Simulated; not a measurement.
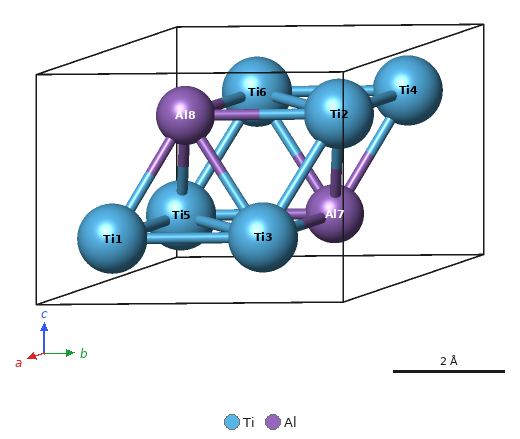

The structure (ball-and-stick view of the cell of the calculation, seen slightly off an axis; atoms are numbered from 1 in the order of the input).

**Run report: Ti3Al, single-point calculation**

Ti3Al (8 atoms in the cell), computed with DFT PBEsol, scalar-relativistic, plane waves, PAW, PAW set soft_1, no spin polarisation.

The structure derives from an entry of the Crystallography Open Database. Figures and captions count atoms from 1; the log counts them from 0 in places.

The input
```yaml
crystal:
  lattice:
    - [5.5734, 0.0, 0.0]
    - [-2.7867, 4.8267059855, 0.0]
    - [0.0, 0.0, 4.2388]
  atoms:
    - { symbol: Ti, position: [0.8303330959, 0.1696669041, 0.25] }
    - { symbol: Ti, position: [0.6606661917, 0.8303330959, 0.75] }
    - { symbol: Ti, position: [0.8303330959, 0.6606661917, 0.25] }
    - { symbol: Ti, position: [0.1696669041, 0.8303330959, 0.75] }
    - { symbol: Ti, position: [0.3393338083, 0.1696669041, 0.25] }
    - { symbol: Ti, position: [0.1696669041, 0.3393338083, 0.75] }
    - { symbol: Al, position: [0.3333333333, 0.6666666667, 0.25] }
    - { symbol: Al, position: [0.6666666667, 0.3333333333, 0.75] }
basis:
  ecutwfc: 520.0
kpoints:
  mp_grid: { grid: [9, 9, 10] }
hamiltonian:
  xc: pbesol
  pseudopotentials: { kind: paw, paw: { folder: soft_1 } }
scf:
  occupations: { method: gaussian, width: 0.15 }
output:
  forces: true
  stress: true
  eigenvalues: true
  write_density: true
  write_potential: true
  elf: true
  volumetric_format: npy
```

Hardware: 4 threads of Arm Neoverse V1, 24 GiB of memory available, shared host.

Run as:
```bash
dft run input.yaml --threads 4 --pin off --max-ram 8192MiB --backend cpu --events-out ev --progress --plain --runs-dir out
```

Log
```
Warning: [file] the record states the generating functional pbe (its physics header spells it `PBE`), which answers neither for hamiltonian.xc's functional nor for the pbesol family's — results may be inconsistent (PPs are generated against a specific XC)
Warning: [file] the record states the generating functional pbe (its physics header spells it `PBE`), which answers neither for hamiltonian.xc's functional nor for the pbesol family's — results may be inconsistent (PPs are generated against a specific XC)
Engine: dft, aarch64-unknown-linux-gnu
Pseudopotentials: kind: paw
Pseudopotential: Ti, paw, valence charge 12, recommended cutoff 420 eV (normal), [file]
Pseudopotential: Al, paw, valence charge 3, recommended cutoff 420 eV (normal), [file]
Functional definition: PBEsol
  exchange = pbesol_x
  correlation = pbesol_c
Crystal: 8 atoms, lattice volume = 114.029 Å³
Basis set: ecut = 520 eV, 3057 PW (Γ), exchange–correlation on 90×90×64 points (8 copies of the dense FFT grid, shifted against one another)
Bands: 47, of which v1, the nominal top of the filled ones, is band 39 counted from 1 (38 counted from 0)
Symmetry: 24 space group operations
Space group: P63/mmc (ITA 194), of the structure as read, at distance tolerance 4.8e-5 Å
k-points: 72 of 810
Non-local potential: Ti, projectors of the file, l = 0: 3, l = 1: 2, l = 2: 3, l = 3: 1
Non-local potential: Al, projectors of the file, l = 0: 2, l = 1: 2, l = 2: 1
PAW form: soft (Blöchl's): semilocal exchange-correlation on the pseudo side does not see the compensation charge
PAW frozen core: Ti, regenerated for the run's functional, and the local potential with it (the file was generated under x = pbe(κ = 0.804, μ = 0.2195149727645171), c = pbe(β = 0.06672455060314922))
PAW frozen core: Al, regenerated for the run's functional, and the local potential with it (the file was generated under x = pbe(κ = 0.804, μ = 0.2195149727645171), c = pbe(β = 0.06672455060314922))
PAW one-centre angular grid: Ti, 590 points (default); XC on 64 Gauss nodes
PAW one-centre angular grid: Al, 110 points (default); XC on 64 Gauss nodes
Initial density: superposition of atomic densities (chi_scale 0.1, normalization cell, long waves kept (reshape's long-wave potential 0.00 eV rms))
Initial wavefunctions: pseudopotential atomic-orbital guess
Functional: x = pbesol(κ = 0.804, μ = 0.12345679012345678), c = pbesol(β = 0.046)
SCF iter   1: F=—  HF=-15895.126570 eV  |F-HF|=—  |Δ(HF+E_count)|=         —  Δρ=5.68e-2  dr2=3.56e0  ethr=3.10e-3  ⟨swp⟩=6.3  Hψ=11743  notcnv=0
preconditioner: auto → Kerker (q_TF=auto, 2.561 Å⁻¹)  [metal: Δε(μ)=0.013 eV  Ē_g=3.567 eV  σ=0.150 eV  W_gap=0.05  n_scr=26 (ndim 8)  ℏωp=19.0 eV  f_vac=0.000  D(μ)=3.96/eV (n_scr^D=26)]
SCF iter   2: F=—  HF=-15894.097242 eV  |F-HF|=—  |Δ(HF+E_count)|=    1.03e0  Δρ=2.64e-2  dr2=7.89e-1  ethr=3.10e-3  ⟨swp⟩=2.1  Hψ=5290  notcnv=0  defer=100
SCF iter   3: F=—  HF=-15893.822154 eV  |F-HF|=—  |Δ(HF+E_count)|=   2.75e-1  Δρ=6.60e-3  dr2=6.22e-2  ethr=1.01e-3  ⟨swp⟩=2.1  Hψ=4729  notcnv=0  defer=100
SCF iter   4: F=—  HF=-15893.801883 eV  |F-HF|=—  |Δ(HF+E_count)|=   2.03e-2  Δρ=1.15e-3  dr2=2.65e-3  ethr=7.97e-5  ⟨swp⟩=2.1  Hψ=4843  notcnv=0  defer=100
SCF iter   5: F=—  HF=-15893.800852 eV  |F-HF|=—  |Δ(HF+E_count)|=   1.03e-3  Δρ=2.10e-4  dr2=2.92e-5  ethr=3.39e-6  ⟨swp⟩=2.0  Hψ=4338  notcnv=0  defer=100
SCF iter   6: F=—  HF=-15893.800798 eV  |F-HF|=—  |Δ(HF+E_count)|=   5.48e-5  Δρ=4.62e-5  dr2=1.64e-6  ethr=3.74e-8  ⟨swp⟩=2.4  Hψ=4849  notcnv=0  defer=100
SCF iter   7: F=—  HF=-15893.800797 eV  |F-HF|=—  |Δ(HF+E_count)|=   5.68e-7  Δρ=1.25e-5  dr2=1.33e-7  ethr=1.28e-10  ⟨swp⟩=13.9  Hψ=21986  notcnv=0
SCF iter   8: F=-15893.800797 eV  HF=-15893.800797 eV  |F-HF|=2.18e-9  |Δ(HF+E_count)|=   4.39e-8  Δρ=1.66e-6  dr2=2.95e-9  ethr=1.28e-10  ⟨swp⟩=7.0  Hψ=17097  notcnv=0
SCF 1 converged in 8 iterations: F = -15893.800797 eV  dr2 = 2.95e-9
  greatest PAW one-centre occupation: 0.999 electrons in one spin orbital (limit 2), on the Ti atom at site 4 (counted from 0), in its partial waves of l = 0
```

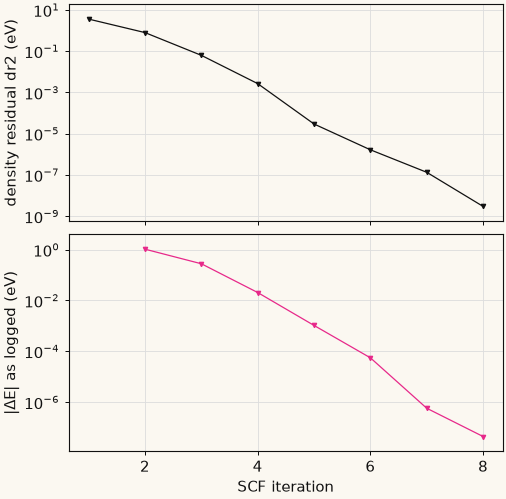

Convergence of the self-consistent field: density residual dr2 and size of the energy change against the SCF iteration. The residual falls at every step.

```
SCF converged after 8 iterations
Free energy (F): -15893.800797 eV
Harris-Foulkes:  -15893.800797 eV  (|F-HF|=2.18e-9)
Internal energy: -15893.754122 eV  (E = F + TS)
E sigma→0 (E₀):  -15893.777459 eV
Entropy (-TS):   -0.046675 eV (-5.834 meV/atom)
Fermi energy:    14.398192 eV
--- Per-component energies (eV) ---
  E_band       = -781.984590
  E_kinetic    = 1765.278860
  E_local      = -5491.269898  (includes V_loc(G=0)·N_el)
  E_nonlocal   = 400.531769
  E_hartree    = 2273.732048
  E_xc         = -778.181283
  E_vxc        = -944.217530  (∫ρ·V_xc dr)
  E_paw        = -7024.431677  (= ΣΔE_a)
  E_vpaw       = -1059.772794  (= ΣTr[D̂ρ^β])
  E_aug_tail   = -0.000164  (compensation charges beyond the density's cutoff)
  E_ewald      = -7040.288362
  E_core_change = 0.874585  (= ΣΔE_core)
  E_smearing   = -0.046675  (= −TS)
  E_closure    = -0.000000  (closes the sum)
  Σ components = -15893.800797   (vs F -15893.800797, Δ=0.00e0)
--- Forces (eV/Å), atoms counted from 1 ---
  atom   1  Ti     0.01023046    -0.00590656     0.00000000
  atom   2  Ti     0.01023046     0.00590656     0.00000000
  atom   3  Ti    -0.00000000     0.01181311     0.00000000
  atom   4  Ti    -0.01023046     0.00590656     0.00000000
  atom   5  Ti    -0.01023046    -0.00590656     0.00000000
  atom   6  Ti     0.00000000    -0.01181311     0.00000000
  atom   7  Al    -0.00000000     0.00000000     0.00000000
  atom   8  Al    -0.00000000    -0.00000000     0.00000000
  max |Σ_I F_I| component: 2.95e-17 eV/Å
--- Stress (GPa, compression-positive) ---
       15.519996       0.000000       0.000000
        0.000000      15.519996       0.000000
        0.000000       0.000000      27.566029
  P = ⅓ Tr σ = 19.5353 GPa (195.353 kbar)
--- Band table (eV; the first three rows and the last of 72) ---
  k-point 0: bands = ["-41.6978", "-41.5344", "-41.5344", "-41.4798", "-41.4295", "-41.4295", "-18.5274", "-18.4578", "-18.2090", "-18.2090", "-18.1985", "-18.1985", "-18.1936", "-18.1070", "-18.1070", "-17.9684", "-17.7753", "-17.7753", "-17.6340", "-17.6015", "-17.5941", "-17.5941", "-17.5886", "-17.5886", "6.2488", "9.0523", "11.5304", "11.8390", "11.9337", "11.9337", "12.1125", "12.1125", "12.3637", "12.6707", "12.6707", "13.2589", "13.2589", "13.9280", "14.5165", "14.8263", "14.9319", "15.1920", "15.1920", "15.6698", "15.6698", "16.6051", "16.6051"]
  k-point 1: bands = ["-41.6926", "-41.5319", "-41.5319", "-41.4852", "-41.4320", "-41.4320", "-18.5192", "-18.4560", "-18.2965", "-18.2965", "-18.1874", "-18.1359", "-18.1359", "-18.0967", "-18.0967", "-17.9596", "-17.7603", "-17.7603", "-17.6524", "-17.6108", "-17.5951", "-17.5951", "-17.5872", "-17.5872", "6.3416", "9.0060", "11.6750", "11.7176", "11.9873", "11.9873", "12.1006", "12.1006", "12.2490", "12.7337", "12.7337", "13.2498", "13.2498", "13.8758", "14.7206", "14.8367", "14.9000", "15.2815", "15.2815", "15.5875", "15.5875", "16.6112", "16.6112"]
  k-point 2: bands = ["-41.6773", "-41.5244", "-41.5244", "-41.5009", "-41.4395", "-41.4395", "-18.4976", "-18.4512", "-18.3667", "-18.3667", "-18.2037", "-18.2037", "-18.1669", "-17.9851", "-17.9851", "-17.9342", "-17.7316", "-17.7316", "-17.7050", "-17.6375", "-17.5981", "-17.5981", "-17.5850", "-17.5850", "6.6114", "8.8910", "11.4213", "11.8612", "12.0784", "12.0784", "12.1160", "12.1160", "12.1186", "12.9151", "12.9151", "13.2567", "13.2567", "13.8637", "14.6529", "15.0868", "15.1183", "15.3836", "15.3836", "15.5037", "15.5037", "16.5461", "16.5461"]
  k-point 71: bands = ["-41.5465", "-41.5465", "-41.5255", "-41.5255", "-41.4819", "-41.4819", "-18.3859", "-18.3859", "-18.3136", "-18.3136", "-18.2229", "-18.2229", "-18.0006", "-18.0006", "-17.9740", "-17.9740", "-17.8029", "-17.8029", "-17.7391", "-17.7391", "-17.6396", "-17.6396", "-17.6137", "-17.6137", "8.9565", "8.9565", "10.4908", "10.4908", "11.5170", "11.5170", "12.5246", "12.5246", "13.1286", "13.1286", "13.8786", "13.8786", "13.9967", "13.9967", "14.1531", "14.1531", "15.0382", "15.0382", "15.3158", "15.3158", "15.3820", "15.3820", "16.2298"]
```

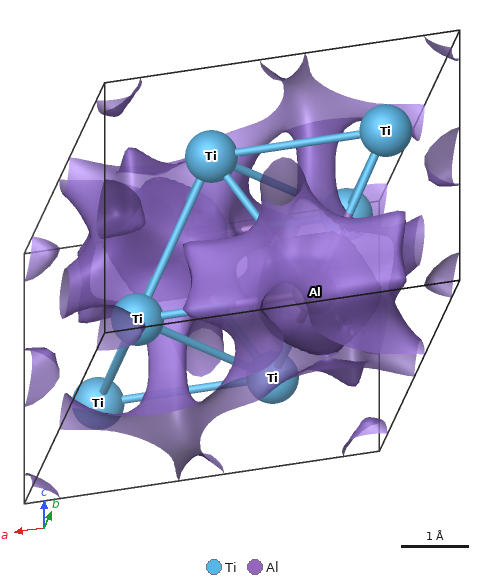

Isosurface of the electron localisation function at 0.55 (purple), seen at an oblique angle. Core shells and regions of very low density are left out. Sticks mark near contacts. The outline is the cell set on symmetry axes. Values along the shortest contacts: Ti–Al (2.64 Å): the ELF is about 0.30 at the midpoint; no shared electron pair. Ti–Ti (2.68 Å): the ELF is about 0.15 at the midpoint; no shared electron pair. The fields are those of the smooth PAW valence density.

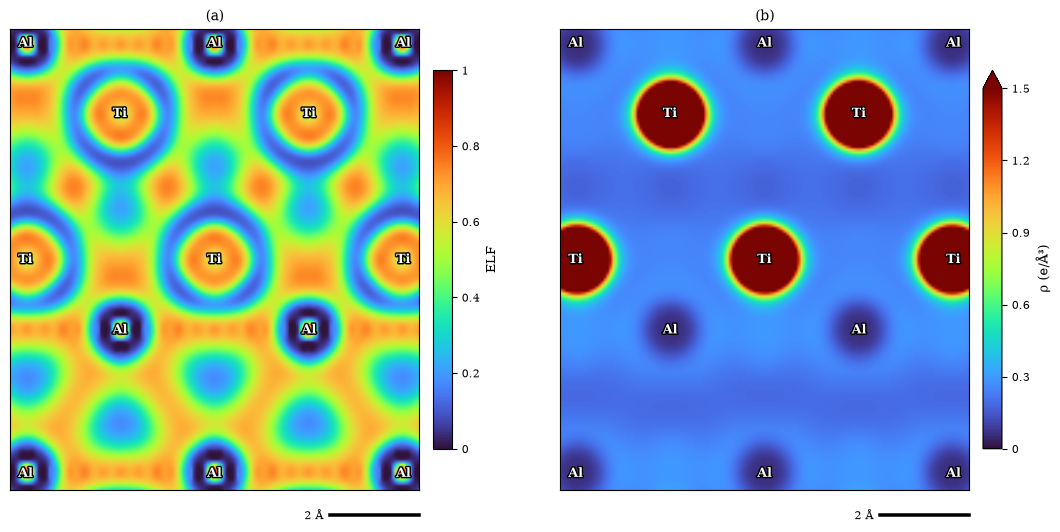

(a) electron localisation function; (b) valence charge density (pseudo) on the (110) plane of the conventional cell. The section cuts through Ti and Al sites. Ti–Al (2.64 Å): ρ is about 0.26 e/Å³ halfway; the ELF is about 0.30 at the midpoint (no localised pair between them). Away from the nuclei the density in this plane falls to 0.17 e/Å³ at its lowest.The strong features right at Ti lie inside the PAW spheres (semicore, d or f shells) and say nothing about bonding.

Results in brief

| quantity | value |
| --- | --- |
| outcome | converged |
| space group (tolerance 0.01 Å) | P6₃/mmc (194) |
| electrons treated | 78 |
| free energy | −15893.8008 eV |
| Fermi energy | 14.398 eV |
| gap on the k-point mesh | none (metallic) |
| pressure | 19.54 GPa |
| largest force (length of the vector) | 0.012 eV/Å |
| wall time | 15 s (CPU time 57 s) |
| peak memory | 0.75 GiB |

Remarks

Warnings of the run: the PAW datasets were made with another functional.
